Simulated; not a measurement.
## CoO: single-point calculation

System: CoO (P6₃mc, 4 atoms in the cell).
Method: DFT, PBE, plane waves, PAW, Ueff = 3.32 eV on Co d, spin-polarised.

The structure derives from a Materials Project entry. Figures and captions count atoms from 1; the log counts them from 0 in places.

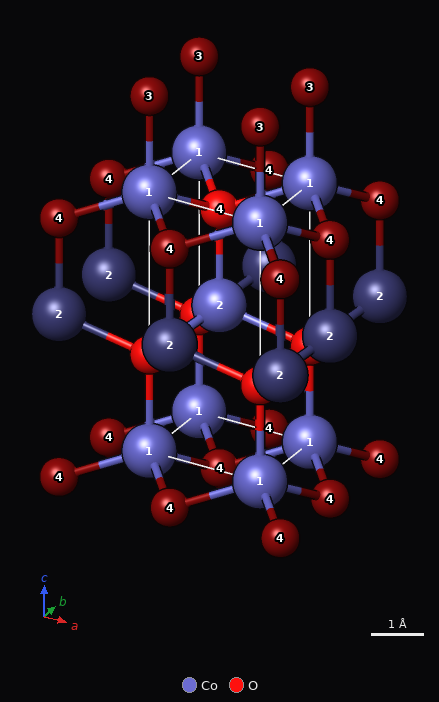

*The input geometry (ball-and-stick view of the cell of the calculation, seen slightly off an axis; neighbours outside the cell are drawn fainter; atoms are numbered from 1 in the order of the input).*

### Input
```yaml
crystal:
  lattice:
    - [3.1728471675, 0.0, 0.0]
    - [-1.5864235838, 2.7477662494, 0.0]
    - [0.0, 0.0, 5.1666187625]
  atoms:
    - { symbol: Co, position: [0.0, 0.0, 0.0020474259], spin: -2.67 }
    - { symbol: Co, position: [0.3333333333, 0.6666666667, 0.5020453839], spin: 2.67 }
    - { symbol: O, position: [0.0, 0.0, 0.3729542678] }
    - { symbol: O, position: [0.3333333333, 0.6666666667, 0.8729539223] }
basis:
  ecutwfc: 420
kpoints:
  mp_grid: { grid: [12, 12, 6] }
hamiltonian:
  xc: pbe
  hubbard: { sites: [{ species: Co, l: d, u_eff: 3.32 }] }
scf:
  occupations: { method: gaussian, width: 0.02 }
  mixing: { preconditioner: kerker }
output:
  forces: true
  eigenvalues: true
  stress: true
magnetization:
  spin_polarized: true
```

Launched with:
```bash
dft run input.yaml --threads 1 --pin off --max-ram 2560MiB --backend cpu --events-out ev --progress --plain --runs-dir out
```

### Log
```
Co: projections on atomic orbitals take those of the free atom [Ne] 3s2 3p6 3d7 4s2, of charge +0.00 (hamiltonian.pseudopotentials.projection_atoms); the dataset's partial waves leave at most 1.4e-6 of an orbital's norm unspanned inside its sphere
O: projections on atomic orbitals take those of the free atom [He] 2s2 2p4, of charge +0.00 (hamiltonian.pseudopotentials.projection_atoms); the dataset's partial waves leave at most 1.9e-8 of an orbital's norm unspanned inside its sphere
Engine: dft, x86_64-unknown-linux-gnu
Pseudopotentials: kind: paw
Pseudopotential: Co, paw, valence charge 17, recommended cutoff 420 eV (normal), Co.paw
Pseudopotential: O, paw, valence charge 6, recommended cutoff 420 eV (normal), O.paw
Functional definition: PBE
  parameter kappa = 0.804
  parameter beta = 0.06672455060314922
  exchange = pbe_x(kappa = kappa, mu = beta*pi^2/3)
  correlation = pbe_c(beta = beta)
Crystal: 4 atoms, lattice volume = 45.044 Å³
Basis set: ecut = 420 eV, 881 PW (Γ), exchange–correlation on 48×48×72 points (8 copies of the dense FFT grid, shifted against one another)
Bands: 31, of which v1, the nominal top of the filled ones, is band 23 counted from 1 (22 counted from 0)
Symmetry: 6 space group operations
Space group: P3m1 (ITA 156), of the structure as read, at distance tolerance 3.6e-5 Å
Magnetic group: BNS 186.206 (UNI 1436), of the structure as read, at distance tolerance 3.6e-5 Å
k-points: 100 of 864 (time reversal used)
Non-local potential: Co, projectors of the file, l = 0: 3, l = 1: 2, l = 2: 3, l = 3: 1
Non-local potential: O, projectors of the file, l = 0: 2, l = 1: 2, l = 2: 1
PAW form: soft (Blöchl's): semilocal exchange-correlation on the pseudo side does not see the compensation charge
PAW one-centre angular grid: Co, 590 points (default); XC on 64 Gauss nodes
PAW one-centre angular grid: O, 110 points (default); XC on 64 Gauss nodes
Initial density: superposition of atomic densities (chi_scale 0.1, normalization cell, long waves kept (reshape's long-wave potential 0.00 eV rms))
Starting moments: Σ|m| = 5.34 μB on 2 of 4 sites
Starting magnetic order: altermagnet, g-wave, bulk spin-momentum locking; spin-degenerate planes through Γ normal to [0 0 1], [1 -1 0], [1 2 0], [2 1 0] of the run's lattice
Initial wavefunctions: pseudopotential atomic-orbital guess
Functional: x = pbe(κ = 0.804, μ = 0.2195149727645171), c = pbe(β = 0.06672455060314922)
spin=Collinear: Kerker preconditioning applied to the charge; magnetization (m = ρ↑ − ρ↓) channel mixes plain (no charge-response kernel on spin).
SCF iter   1: F=—  HF=-11384.449166 eV  |F-HF|=—  |Δ(HF+E_count)|=         —  Δρ=1.89e-1 (↑1.89e-1 ↓1.89e-1)  dr2=4.04e1  dr2_m=2.94e0  M=-0.000 μB ∫|m|=3.485 μB  β_m=0.30  ethr=3.10e-3  ⟨swp⟩=5.0  Hψ=23075  notcnv=0
SCF iter   2: F=—  HF=-11380.631828 eV  |F-HF|=—  |Δ(HF+E_count)|=    3.82e0  Δρ=6.17e-2 (↑6.17e-2 ↓6.17e-2)  dr2=1.71e0  dr2_m=7.46e-1  M=0.000 μB ∫|m|=5.263 μB  β_m=1.00  ethr=3.10e-3  ⟨swp⟩=3.0  Hψ=14618  notcnv=0  defer=494
SCF iter   3: F=—  HF=-11381.043416 eV  |F-HF|=—  |Δ(HF+E_count)|=   4.12e-1  Δρ=3.41e-2 (↑3.41e-2 ↓3.41e-2)  dr2=9.92e-1  dr2_m=3.09e-2  M=0.000 μB ∫|m|=5.340 μB  β_m=1.00  ethr=3.10e-3  ⟨swp⟩=3.0  Hψ=13452  notcnv=0  defer=548
SCF iter   4: F=—  HF=-11382.017716 eV  |F-HF|=—  |Δ(HF+E_count)|=   9.74e-1  Δρ=2.94e-2 (↑2.94e-2 ↓2.94e-2)  dr2=7.62e-1  dr2_m=5.48e-3  M=0.000 μB ∫|m|=5.314 μB  β_m=0.30  ethr=2.16e-3  ⟨swp⟩=3.0  Hψ=10670  notcnv=0  defer=548
Mixer restart at iter 4: flushing history
spin-set hold released at iteration 4 (site moments contracting): the magnetisation degrees of freedom join the quasi-Newton model from the next iteration; the mixer history was flushed
SCF iter   5: F=—  HF=-11382.317728 eV  |F-HF|=—  |Δ(HF+E_count)|=   3.00e-1  Δρ=1.43e-2 (↑1.43e-2 ↓1.43e-2)  dr2=1.16e-1  dr2_m=2.53e-2  M=0.000 μB ∫|m|=5.452 μB  β_m=0.48  ethr=1.66e-3  ⟨swp⟩=3.0  Hψ=11552  notcnv=0  defer=538
SCF iter   6: F=—  HF=-11382.820051 eV  |F-HF|=—  |Δ(HF+E_count)|=   5.02e-1  Δρ=9.68e-3 (↑9.68e-3 ↓9.68e-3)  dr2=5.20e-2  dr2_m=2.36e-2  M=0.000 μB ∫|m|=5.523 μB  β_m=0.74  ethr=2.51e-4  ⟨swp⟩=2.7  Hψ=10070  notcnv=0  defer=538
SCF iter   7: F=—  HF=-11383.023482 eV  |F-HF|=—  |Δ(HF+E_count)|=   2.03e-1  Δρ=4.55e-3 (↑4.55e-3 ↓4.55e-3)  dr2=1.94e-2  dr2_m=1.29e-3  M=0.000 μB ∫|m|=5.570 μB  β_m=0.68  ethr=1.13e-4  ⟨swp⟩=2.5  Hψ=11635  notcnv=0  defer=546
SCF iter   8: F=—  HF=-11383.020632 eV  |F-HF|=—  |Δ(HF+E_count)|=   2.85e-3  Δρ=1.49e-3 (↑1.49e-3 ↓1.49e-3)  dr2=1.72e-3  dr2_m=2.97e-4  M=0.000 μB ∫|m|=5.571 μB  β_m=0.84  ethr=4.22e-5  ⟨swp⟩=2.4  Hψ=11237  notcnv=0  defer=546
SCF iter   9: F=—  HF=-11383.021718 eV  |F-HF|=—  |Δ(HF+E_count)|=   1.09e-3  Δρ=4.77e-4 (↑4.77e-4 ↓4.77e-4)  dr2=3.44e-4  dr2_m=6.43e-6  M=0.000 μB ∫|m|=5.570 μB  β_m=0.92  ethr=3.74e-6  ⟨swp⟩=2.0  Hψ=9308  notcnv=0  defer=546
SCF iter  10: F=—  HF=-11383.021846 eV  |F-HF|=—  |Δ(HF+E_count)|=   1.28e-4  Δρ=1.58e-4 (↑1.57e-4 ↓1.58e-4)  dr2=4.14e-5  dr2_m=1.13e-6  M=0.000 μB ∫|m|=5.571 μB  β_m=0.96  ethr=7.47e-7  ⟨swp⟩=2.0  Hψ=8675  notcnv=0  defer=546
SCF iter  11: F=—  HF=-11383.021885 eV  |F-HF|=—  |Δ(HF+E_count)|=   3.88e-5  Δρ=7.15e-5 (↑7.00e-5 ↓7.15e-5)  dr2=7.58e-6  dr2_m=1.43e-7  M=0.000 μB ∫|m|=5.572 μB  β_m=0.98  ethr=9.00e-8  ⟨swp⟩=2.0  Hψ=8072  notcnv=0  defer=546
SCF iter  12: F=—  HF=-11383.021889 eV  |F-HF|=—  |Δ(HF+E_count)|=   3.62e-6  Δρ=2.27e-5 (↑2.27e-5 ↓2.18e-5)  dr2=5.40e-7  dr2_m=2.06e-8  M=0.000 μB ∫|m|=5.572 μB  β_m=0.99  ethr=1.65e-8  ⟨swp⟩=2.0  Hψ=8300  notcnv=0  defer=546
SCF iter  13: F=—  HF=-11383.021889 eV  |F-HF|=—  |Δ(HF+E_count)|=   1.70e-7  Δρ=1.98e-5 (↑1.98e-5 ↓1.93e-5)  dr2=3.78e-7  dr2_m=5.56e-9  M=0.000 μB ∫|m|=5.572 μB  β_m=0.80  ethr=1.17e-9  ⟨swp⟩=2.0  Hψ=9830  notcnv=0  defer=546
SCF iter  14: F=-11383.021889 eV  HF=-11383.021889 eV  |F-HF|=6.66e-10  |Δ(HF+E_count)|=   8.37e-8  Δρ=7.25e-6 (↑7.25e-6 ↓5.11e-6)  dr2=4.24e-8  dr2_m=2.23e-9  M=0.000 μB ∫|m|=5.572 μB  ethr=2.17e-10  ⟨swp⟩=8.6  Hψ=28310  notcnv=0
SCF 1 converged in 14 iterations: F = -11383.021889 eV  dr2 = 4.24e-8
  greatest PAW one-centre occupation: 1.003 electrons in one spin orbital (limit 2), on the Co atom at site 0 (counted from 0), in its partial waves of l = 1
Symmetry: 3 space group operations
k-points: 152 of 864 (time reversal used)
Initial density: read from a saved state, or passed on in memory by an earlier SCF of this step, an earlier step, the calling program or the single point that the run made first
Starting moments: Σ|m| = 5.34 μB on 2 of 4 sites; this step starts from the density that it was given
Initial wavefunctions: those read from a saved state, or passed on in memory by an earlier step or the calling program
spin=Collinear: Kerker preconditioning applied to the charge; magnetization (m = ρ↑ − ρ↓) channel mixes plain (no charge-response kernel on spin).
iter 1 solved again at ethr=9.21e-11 eV; its pass at ethr=2.17e-6 eV (dr2=4.24e-8 eV) is discarded
SCF iter   1: F=—  HF=-11383.021889 eV  |F-HF|=—  |Δ(HF+E_count)|=         —  Δρ=7.25e-6 (↑7.25e-6 ↓5.11e-6)  dr2=4.24e-8  dr2_m=2.24e-9  M=0.000 μB ∫|m|=5.572 μB  ethr=9.21e-11  ⟨swp⟩=1.0  Hψ=43238  notcnv=0
SCF iter   2: F=—  HF=-11383.012644 eV  |F-HF|=—  |Δ(HF+E_count)|=   9.25e-3  Δρ=1.20e-3 (↑1.20e-3 ↓1.18e-3)  dr2=1.08e-3  dr2_m=1.22e-4  M=0.000 μB ∫|m|=5.569 μB  ethr=2.17e-6  ⟨swp⟩=1.0  Hψ=37793  notcnv=0
SCF iter   3: F=—  HF=-11383.021961 eV  |F-HF|=—  |Δ(HF+E_count)|=   9.32e-3  Δρ=6.35e-4 (↑6.28e-4 ↓6.35e-4)  dr2=4.10e-4  dr2_m=6.72e-6  M=0.000 μB ∫|m|=5.570 μB  ethr=2.17e-6  ⟨swp⟩=1.0  Hψ=25702  notcnv=0
SCF iter   4: F=—  HF=-11383.021884 eV  |F-HF|=—  |Δ(HF+E_count)|=   7.70e-5  Δρ=3.63e-5 (↑3.59e-5 ↓3.63e-5)  dr2=9.42e-7  dr2_m=8.74e-8  M=0.000 μB ∫|m|=5.572 μB  ethr=1.16e-6  ⟨swp⟩=1.0  Hψ=20994  notcnv=0
an SCF along what the orbitals of the run's state read of its open shells (or to have them read: on a GPU, or by another smearing), with 3 of the crystal's symmetry operations given up (152 k-points in place of 100), reached no lower state that the run goes on to. This is no proof of a minimum
SCF converged after 14 iterations
Magnetization: 0.0000 μB (23.0000 up, 23.0000 down)
Absolute magnetization: 5.5672 μB (∫|ρ↑−ρ↓|, with the PAW one-centre terms)
Spin contamination: 2.9122 ħ² per cell (⟨S²⟩ above its minimum at these occupations)
Per-site moments (μB) at R_I (Å): [(-2.3530465161771152, 0.7904878775063164), (2.353049440005634, 0.7904914931384178), (0.10260831488249773, 0.7904878775063164), (-0.10260232678774067, 0.7904914931384178)]
Free energy (F): -11383.021889 eV
Harris-Foulkes:  -11383.021889 eV  (|F-HF|=6.66e-10)
Internal energy: -11383.021889 eV  (E = F + TS)
E sigma→0 (E₀):  -11383.021889 eV
Fermi energy:    11.351077 eV
--- Per-component energies (eV) ---
  E_band       = -742.474852
  E_kinetic    = 1240.705465
  E_local      = -7724.587317  (includes V_loc(G=0)·N_el)
  E_nonlocal   = 1027.970395
  E_hartree    = 3191.338645
  E_xc         = -458.527032
  E_vxc        = -589.181010  (∫ρ·V_xc dr)
  E_hubbard    = 1.357283  (on-site DFT+U / exact-exchange correction)
  E_vhub       = -21.626742  (the Hubbard potential's part of the band-sum identity)
  E_paw        = -3354.775506  (= ΣΔE_a)
  E_vpaw       = -1058.440483  (= ΣTr[D̂ρ^β])
  E_aug_tail   = 0.005169  (compensation charges beyond the density's cutoff)
  E_ewald      = -5306.508989
  E_smearing   = -0.000000  (= −TS)
  E_closure    = -0.000000  (closes the sum)
  Σ components = -11383.021889   (vs F -11383.021889, Δ=0.00e0)
--- Forces (eV/Å), atoms counted from 1 ---
  atom   1  Co     0.00000000     0.00000000     0.00132618
  atom   2  Co    -0.00000000    -0.00000000     0.00158912
  atom   3  O      0.00000000    -0.00000000    -0.00144300
  atom   4  O     -0.00000000     0.00000000    -0.00149063
  max |Σ_I F_I| component: 1.83e-5 eV/Å
--- Stress (GPa, compression-positive) ---
       14.685899      -0.000000       0.000000
       -0.000000      14.685899      -0.000000
        0.000000      -0.000000      14.695574
  P = ⅓ Tr σ = 14.6891 GPa (146.891 kbar)
--- Band table (eV; the first three rows and the last of 200) ---
  k-point 0 ↑: bands = ["-85.3166", "-82.2349", "-48.6938", "-48.5568", "-48.5568", "-45.6341", "-45.5638", "-45.5638", "-8.2340", "-7.5121", "4.4708", "4.6001", "4.6001", "5.2038", "6.6259", "6.6259", "7.7615", "7.7615", "9.1656", "9.1656", "9.3151", "10.6890", "10.6890", "11.9142", "14.2337", "14.8611", "14.8611", "17.2840", "19.1782", "25.3303", "25.3303"]
  k-point 1 ↑: bands = ["-85.3166", "-82.2349", "-48.6938", "-48.5568", "-48.5568", "-45.6341", "-45.5638", "-45.5638", "-8.1902", "-7.5572", "4.3397", "4.5952", "4.5952", "5.2941", "6.6033", "6.6033", "7.8127", "7.8127", "9.1374", "9.1374", "9.2658", "10.7133", "10.7133", "12.2579", "14.2457", "14.8394", "14.8394", "16.7574", "19.6881", "24.9017", "25.3002"]
  k-point 2 ↑: bands = ["-85.3166", "-82.2349", "-48.6937", "-48.5568", "-48.5568", "-45.6342", "-45.5638", "-45.5638", "-8.0747", "-7.6753", "4.1513", "4.5853", "4.5853", "5.3877", "6.5613", "6.5613", "7.9181", "7.9181", "9.0743", "9.0743", "9.2295", "10.7626", "10.7626", "13.0344", "14.2794", "14.7949", "14.7949", "15.8116", "20.6670", "23.3588", "25.2720"]
  k-point 99 ↓: bands = ["-85.3151", "-82.2338", "-48.6915", "-48.5698", "-48.5674", "-45.6318", "-45.5798", "-45.5764", "-7.5194", "-7.2348", "4.7098", "4.7183", "4.9140", "5.4671", "5.7640", "6.4591", "6.7208", "7.9135", "8.8162", "8.9073", "8.9366", "9.7835", "9.8884", "12.5600", "13.7446", "13.9247", "18.7003", "19.7171", "19.7729", "20.0056", "20.8838"]
Occupation matrices written to [file]
```

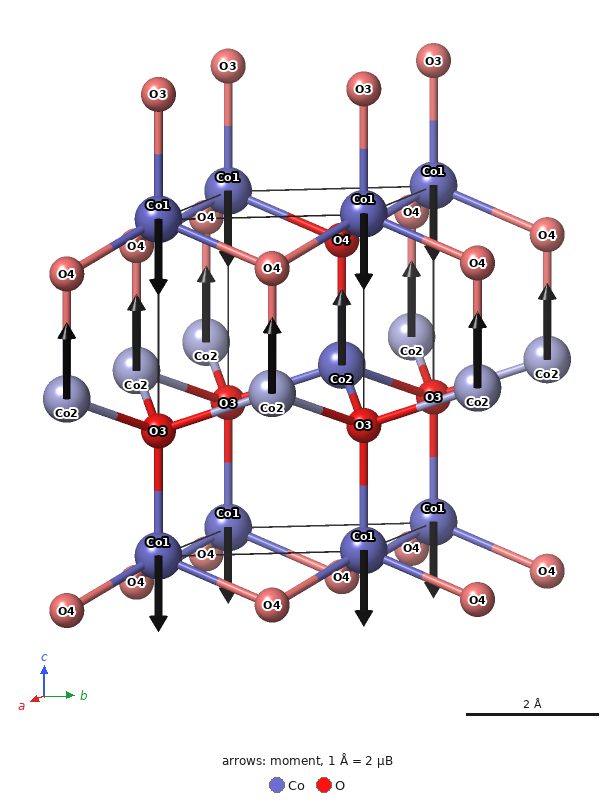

*Magnetic moments of the sites as black arrows (ball-and-stick view of the cell of the calculation, seen slightly off an axis; neighbours outside the cell are drawn fainter; atoms are numbered from 1 in the order of the input); small moments hardly show. The run is collinear, so the axis drawn is arbitrary.*

Site moments: Co2 (2.35 μB); Co1 (−2.35 μB); O3 (0.10 μB); O4 (−0.10 μB). They are counted near the atoms and needn't add up to the moment of the cell.

### Key numbers

```csv
quantity,value
outcome,converged
space group (tolerance 0.01 Å),P6₃mc (186)
electrons treated,46
free energy,−11383.0219 eV
Fermi energy,11.351 eV
gap on the k-point mesh,1.13 eV
net moment of the cell,0.00 μB
integrated absolute moment,5.57 μB
pressure,14.69 GPa
largest force (length of the vector),0.002 eV/Å
hardware,"1 thread of AMD EPYC (Zen 5), 64 GiB of memory available, shared host"
wall time,33 s
peak memory,1.4 GiB
```

Settings chosen away from the usual ones: scf.mixing.preconditioner set to kerker. The cell is under a pressure of 14.7 GPa at this level, so it is not at its equilibrium volume.
